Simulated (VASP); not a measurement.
# Density of states of HfB₂

HfB₂ in the hexagonal space group P6/mmm, with a = 3.130 Å and c = 3.477 Å. An r²SCAN calculation by VASP (14 × 14 × 11 k-points). The curves are smoothed (Gaussian, σ = 0.1 eV). Projections count the spheres around the atoms, so they don't add up to the total; percentages are shares of the projected part. Zero is the Fermi level. Bands go on below the plot.

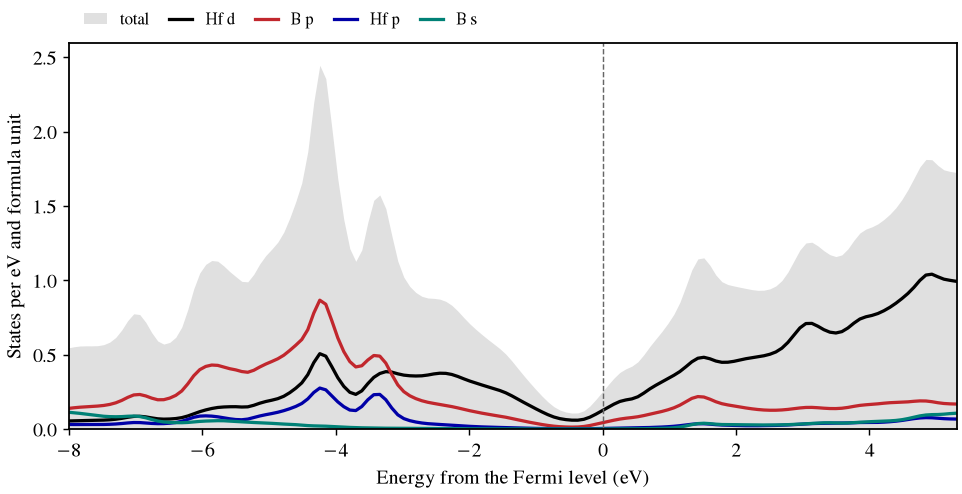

At the Fermi level lie 0.25 states per eV and formula unit, mainly Hf d (72 %) with B p (24 %). The highest peak of filled states in the plot, at about −4.2 eV, is a mix of B p (52 %), Hf d (29 %) and Hf p (16 %).

Spin–orbit coupling is left out; with Hf it would split and shift some states.

Measured cost: 1.8 min on 2 MPI ranks of AMD EPYC 7R13 (Zen 3), shared host (VASP, SCF and DOS, r2SCAN+rVV10, HfB2, 3 atoms, k-mesh 14×14×11, cutoff 420 eV).
